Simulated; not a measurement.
## ZrC: the spin part of the Knight shift

Aim: the contact shift that conduction electrons give to the nuclei of ZrC, and how far it is converged.

Program: an electronic-structure code. Level of theory: DFT, PBE, plane-wave PAW, default files (PAW set soft_2), collinear spin, scalar-relativistic. Results are calculated unless marked as measured.

The database entry behind the starting cell differs from later determinations by our own check (an axis about 0.7 % long against later determinations), so it need not match the best structure at ambient conditions.

## 1. Set-up

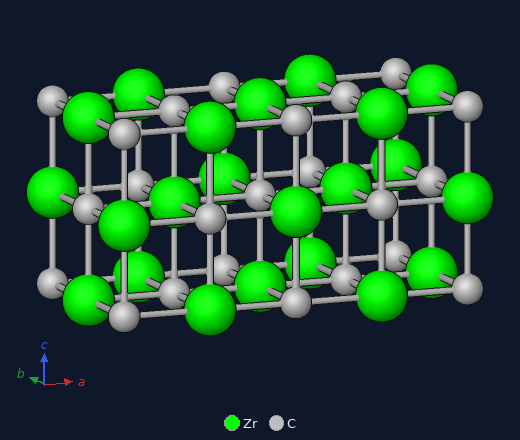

The cell as given, slightly off an axis (zirconium green, carbon light grey). 2×1×1 cells are drawn. This picture shows the conventional cell, with its axes. Some periodic images of atoms are drawn too.

The cell is an entry of the Crystallography Open Database; it need not be the form that is stable at ambient conditions.

## 2. The crystal in a Zeeman field

A field acting on the spins alone polarises the electrons at the Fermi level, and through exchange the cores. The spin density that this leaves at a nucleus gives the contact field (2μ₀/3) μB ρ_s, and its ratio to B is the isotropic contact shift K; the spin-dipolar anisotropy is not included. The field, 300 T, is far above laboratory fields so that the moment stands clear of numerical noise; it splits the spins by 35 meV, against a smearing of 100 meV. The net moment comes from states near the Fermi level, so the mesh must be dense.

input.yaml reads:

```yaml
crystal:
  lattice:
    - [0.0, 2.365, 2.365]
    - [2.365, 0.0, 2.365]
    - [2.365, 2.365, 0.0]
  atoms:
    - { symbol: Zr, position: [0.5, 0.5, 0.5] }
    - { symbol: C, position: [0.0, 0.0, 0.0] }
kpoints:
  mp_grid: { grid: [20, 20, 20] }
scf:
  lower_state_search: "off"
  occupations: { method: fermi_dirac, width: 0.1 }
  convergence: { dr2_threshold: 1.0e-10 }
hamiltonian:
  xc: pbe
output:
  efg: { contact_densities: true, quadrupole_moments_barn: { Zr: -0.176 } }
  forces: false
  dos: { de: 0.02 }
  write_density: true
  write_potential: true
  elf: true
  volumetric_format: npy
magnetization:
  spin_polarized: true
  magnetic_field: 300
```

Launch:

```bash
$ dft run input.yaml --threads 4 --pin off --max-ram 8192MiB --backend cpu --events-out ev --progress --plain --runs-dir out
```

Numbers of over 12 decimals in the logs are rounded to 6 here.

Log:

```text
[a pick of lines, long numbers rounded; other set-up, energy and force rows are left out]
Functional definition: PBE
Basis set: ecut = 420 eV, 531 PW (Γ)
Symmetry: 48 space group operations
k-points: 256 of 8000
SCF iter   1: F=—  HF=-4437.107156 eV  |F-HF|=—  |Δ(HF+E_count)|=         —  Δρ=4.28e-2 (↑4.28e-2 ↓4.27e-2)  dr2=3.03e0  dr2_m=2.32e-6  M=0.003 μB ∫|m|=0.003 μB  β_m=1.00  ethr=3.10e-3  ⟨swp⟩=5.0  Hψ=32807  notcnv=0
preconditioner: auto → none  [metal: Δε(μ)=0.010 eV  Ē_g=18.765 eV  σ=0.100 eV  W_gap=0.02  n_scr=8 (ndim 8)  ℏωp=27.0 eV  f_vac=0.000  D(μ)=0.20/eV (n_scr^D=0)  sad-step TF]
SCF iter   2: F=—  HF=-4436.005876 eV  |F-HF|=—  |Δ(HF+E_count)|=    1.10e0  Δρ=2.84e-2 (↑2.84e-2 ↓1.98e-2)  dr2=4.86e-1  dr2_m=6.88e-2  M=0.695 μB ∫|m|=0.695 μB  ethr=3.10e-3  ⟨swp⟩=2.0  Hψ=13142  notcnv=0  defer=224
SCF iter   3: F=—  HF=-4436.582108 eV  |F-HF|=—  |Δ(HF+E_count)|=         —  Δρ=2.93e-2 (↑2.30e-2 ↓2.93e-2)  dr2=7.72e-1  dr2_m=5.04e-2  M=0.057 μB ∫|m|=0.087 μB  β_m=0.30  ethr=3.04e-3  ⟨swp⟩=1.0  Hψ=6432  notcnv=0  defer=224
SCF iter   4: F=—  HF=-4436.465194 eV  |F-HF|=—  |Δ(HF+E_count)|=   1.17e-1  Δρ=1.68e-2 (↑1.68e-2 ↓1.28e-2)  dr2=5.53e-2  dr2_m=2.66e-2  M=0.051 μB ∫|m|=0.072 μB  β_m=0.30  ethr=3.04e-3  ⟨swp⟩=2.0  Hψ=10614  notcnv=0  defer=224
SCF iter   5: F=—  HF=-4436.478345 eV  |F-HF|=—  |Δ(HF+E_count)|=   1.32e-2  Δρ=1.11e-2 (↑1.11e-2 ↓9.55e-3)  dr2=2.38e-2  dr2_m=1.45e-2  M=0.039 μB ∫|m|=0.058 μB  β_m=0.30  ethr=3.45e-4  ⟨swp⟩=1.2  Hψ=9686  notcnv=0  defer=150
SCF iter   6: F=—  HF=-4436.488954 eV  |F-HF|=—  |Δ(HF+E_count)|=   1.06e-2  Δρ=5.68e-3 (↑5.67e-3 ↓5.68e-3)  dr2=1.38e-4  dr2_m=7.77e-3  M=0.031 μB ∫|m|=0.048 μB  β_m=0.30  ethr=1.49e-4  ⟨swp⟩=2.1  Hψ=7980  notcnv=0  defer=150
SCF iter   7: F=—  HF=-4436.497599 eV  |F-HF|=—  |Δ(HF+E_count)|=         —  Δρ=3.75e-4 (↑3.75e-4 ↓3.03e-4)  dr2=3.27e-5  dr2_m=5.09e-6  M=0.005 μB ∫|m|=0.005 μB  β_m=1.00  ethr=8.63e-7  ⟨swp⟩=5.1  Hψ=28478  notcnv=0  defer=18
SCF iter   8: F=—  HF=-4436.497606 eV  |F-HF|=—  |Δ(HF+E_count)|=   7.02e-6  Δρ=2.13e-4 (↑2.13e-4 ↓2.07e-4)  dr2=1.24e-5  dr2_m=3.12e-7  M=0.006 μB ∫|m|=0.006 μB  β_m=0.30  ethr=2.04e-7  ⟨swp⟩=1.0  Hψ=10752  notcnv=0  defer=16
SCF iter   9: F=—  HF=-4436.497611 eV  |F-HF|=—  |Δ(HF+E_count)|=   5.34e-6  Δρ=8.16e-5 (↑8.16e-5 ↓7.58e-5)  dr2=1.30e-6  dr2_m=2.14e-7  M=0.006 μB ∫|m|=0.006 μB  β_m=0.30  ethr=7.73e-8  ⟨swp⟩=2.3  Hψ=8693  notcnv=0  defer=16
SCF iter  10: F=—  HF=-4436.497612 eV  |F-HF|=—  |Δ(HF+E_count)|=   6.81e-7  Δρ=5.72e-5 (↑5.65e-5 ↓5.72e-5)  dr2=6.07e-7  dr2_m=1.49e-7  M=0.006 μB ∫|m|=0.006 μB  β_m=0.61  ethr=8.15e-9  ⟨swp⟩=1.0  Hψ=6561  notcnv=0  defer=16
SCF iter  11: F=—  HF=-4436.497613 eV  |F-HF|=—  |Δ(HF+E_count)|=   1.11e-6  Δρ=3.14e-5 (↑3.14e-5 ↓1.23e-5)  dr2=6.73e-7  dr2_m=2.72e-8  M=0.006 μB ∫|m|=0.006 μB  β_m=0.48  ethr=3.79e-9  ⟨swp⟩=2.1  Hψ=8347  notcnv=0  defer=16
SCF iter  12: F=—  HF=-4436.497613 eV  |F-HF|=—  |Δ(HF+E_count)|=   1.08e-7  Δρ=8.02e-6 (↑7.02e-6 ↓8.02e-6)  dr2=2.09e-9  dr2_m=1.22e-8  M=0.006 μB ∫|m|=0.006 μB  β_m=0.74  ethr=3.79e-9  ⟨swp⟩=2.1  Hψ=8203  notcnv=0  defer=16
SCF iter  13: F=—  HF=-4436.497613 eV  |F-HF|=—  |Δ(HF+E_count)|=   1.68e-8  Δρ=2.26e-6 (↑2.26e-6 ↓2.14e-6)  dr2=4.34e-10  dr2_m=1.03e-9  M=0.006 μB ∫|m|=0.006 μB  β_m=0.84  ethr=1.30e-11  ⟨swp⟩=2.3  Hψ=10468  notcnv=0  defer=16
SCF iter  14: F=-4436.497613 eV  HF=-4436.497613 eV  |F-HF|=0.00e0  |Δ(HF+E_count)|=   1.60e-9  Δρ=4.21e-7 (↑4.21e-7 ↓4.19e-7)  dr2=5.17e-11  dr2_m=2.78e-11  M=0.006 μB ∫|m|=0.006 μB  β_m=0.82  ethr=1.00e-12  ⟨swp⟩=3.9  Hψ=17902  notcnv=0
SCF iter  15: F=-4436.497613 eV  HF=-4436.497613 eV  |F-HF|=1.82e-12  |Δ(HF+E_count)|=  3.46e-11  Δρ=6.87e-8 (↑6.22e-8 ↓6.87e-8)  dr2=1.37e-12  dr2_m=5.54e-13  M=0.006 μB ∫|m|=0.006 μB  β_m=0.84  ethr=1.00e-12  ⟨swp⟩=1.0  Hψ=18680  notcnv=0
SCF iter  16: F=-4436.497613 eV  HF=-4436.497613 eV  |F-HF|=9.09e-13  |Δ(HF+E_count)|=  1.82e-12  Δρ=5.78e-9 (↑4.96e-9 ↓5.78e-9)  dr2=4.19e-15  dr2_m=4.89e-15  M=0.006 μB ∫|m|=0.006 μB  ethr=1.00e-12  ⟨swp⟩=1.0  Hψ=15208  notcnv=0
SCF converged after 16 iterations
Magnetization: 0.0060 μB (8.0030 up, 7.9970 down)
Absolute magnetization: 0.0060 μB (∫|ρ↑−ρ↓|, with the PAW one-centre terms)
Per-site moments (μB) at R_I (Å): [(0.000593564, 0.975563), (0.00372925, 0.975563)]
Free energy (F): -4436.497613 eV
Fermi energy:    14.558639 eV
--- PAW observables at the nuclei: V_zz in 10²¹ V/m², potentials from the cell's mean, atoms counted from 1 ---
  atom   1  Zr V_zz =    +0.000000   η = 0.0000   by run symmetry: forbidden   C_q = -0.0000 MHz
            electrostatic potential = -5929.417646 V   contact ρ = 490519.526508 e/Å³   contact ρ_s (e/Å³): all electrons -0.002874, valence -0.002398
  atom   2  C  V_zz =    -0.000000   η = 0.0000   by run symmetry: forbidden
            electrostatic potential = -423.203380 V   contact ρ = 869.758168 e/Å³   contact ρ_s (e/Å³): all electrons +0.001679, valence +0.004402
--- Band table (eV; the first three rows and the last of 512) ---
  k-point 0 ↑: bands = ["-33.6388", "-11.3629", "-11.3629", "-11.3629", "3.2890", "15.4595", "15.4595", "15.4595", "15.6202", "15.6202", "15.6202", "17.2905", "17.2905"]
  k-point 1 ↑: bands = ["-33.6365", "-11.3839", "-11.3648", "-11.3648", "3.3445", "14.9030", "15.0695", "15.0695", "15.7838", "15.7838", "16.0438", "17.6320", "17.6320"]
  k-point 2 ↑: bands = ["-33.6300", "-11.4444", "-11.3701", "-11.3701", "3.5075", "14.1752", "14.4678", "14.4678", "15.9834", "15.9834", "16.4113", "18.3756", "18.3756"]
  k-point 255 ↓: bands = ["-33.4795", "-11.8055", "-11.8055", "-11.6136", "5.1652", "11.9746", "12.2374", "12.2374", "17.8007", "17.8007", "20.1049", "21.4426", "21.4447"]
```

Wall time 10 s (4 threads of Arm Neoverse N1, shared host); peak memory 0.46 GiB; 33 s of CPU time.

The moment is 0.00598 μB a cell, a spin susceptibility of 5.56 × 10⁻⁶ emu per mole of atoms. With 7.769 T for 1 e/Å³:

```csv
site,nucleus,contact shift (ppm),from valence states,rest (mostly cores)
Zr,91Zr,-74,-62,-12
C,13C,43,114,-71
```

The split depends on the files: semicore shells that they treat as valence count in the first part.

## 3. Is the response linear?

The shift is a ratio that holds only while the moment grows in step with the field, so the field is doubled.

input.yaml, as its differences from that of step 2:

```diff
@@ -19,9 +19,4 @@
   forces: false
-  dos: { de: 0.02 }
-  write_density: true
-  write_potential: true
-  elf: true
-  volumetric_format: npy
 magnetization:
   spin_polarized: true
-  magnetic_field: 300
+  magnetic_field: 600
```

Log:

```text
[a pick of lines, long numbers rounded; other set-up, energy and force rows are left out]
[...]
Basis set: ecut = 420 eV, 531 PW (Γ)
[... 1 set-up line as in the run before ...]
k-points: 256 of 8000
[...]
SCF converged after 16 iterations
Magnetization: 0.0120 μB (8.0060 up, 7.9940 down)
Absolute magnetization: 0.0120 μB (∫|ρ↑−ρ↓|, with the PAW one-centre terms)
Per-site moments (μB) at R_I (Å): [(0.00118981, 0.975563), (0.00746151, 0.975563)]
Free energy (F): -4436.497768 eV
Fermi energy:    14.558460 eV
[...]
atom   1  Zr V_zz =    -0.000000   η = 0.0000   by run symmetry: forbidden   C_q = +0.0000 MHz
[...]
atom   2  C  V_zz =    -0.000000   η = 0.0000   by run symmetry: forbidden
[...]
```

Wall time 10 s (4 threads); peak memory 0.46 GiB.

The moment goes from 0.00598 to 0.0120 μB, a factor of 2.00, and the shift of Zr from -74 to -75 ppm. The response is linear on all sites, to 3 % of the larger of shift and valence part or 3 ppm; the largest move is -0 ppm, on Zr.

## 4. Other settings

Each row names what differs in the settings from the first run, the PAW files staying the same unless named (PBE, default files (PAW set soft_2), mesh 20×20×20, fermi dirac smearing of 0.1 eV, cutoff 420 eV, 300 T). Shifts in ppm; times on 4 threads of Arm Neoverse N1, shared host.

```csv
run,time,χ_s (10⁻⁶ emu/mol),Zr,C
first run,10 s,5.56,-74,43
"r2SCAN, cutoff 500 eV",21 s,4.91,-41,84
mesh 14×14×14,6.2 s,5.55,-49,48
mesh 10×10×10,4 s,6.30,-66,52
1000 T,10 s,5.58,-75,44
```

## 5. What came out

```yaml
91zr_contact_shift: -74 ppm
13c_contact_shift: 43 ppm
spin_susceptibility: 5.56 × 10⁻⁶ emu per mole of atoms
```

In words: The spin part of the Knight shift is -74 ppm on Zr and 43 ppm on C in the first run. For its size, with shifts under 60 ppm counted as 60, C moves most with the settings. No row of the table has a finer mesh on this cell, so the value may still hold a sampling error; the coarser mesh 14×14×14 differs by +4 ppm on C. Another functional changes the shift of C by +41 ppm (r2SCAN, with its higher cutoff). Over the rows of this table on the first cell the shift spans -75 to -41 ppm on Zr and 43 to 84 ppm on C. 2 further runs of this session (failed, refused or on trial settings) are not shown. The orbital shift is left out; on d- and f-block metals such as Zr it can be large.

[Logs are printed without paths, hosts, clocks, repeated set-up lines and the standing remarks that a program may print on its own settings, such as how far it seeks lower states.]

[Hosts, paths, dates, database ids (printed as entryN), source tags and the programs' standing remarks are cut or masked in the printed files.]
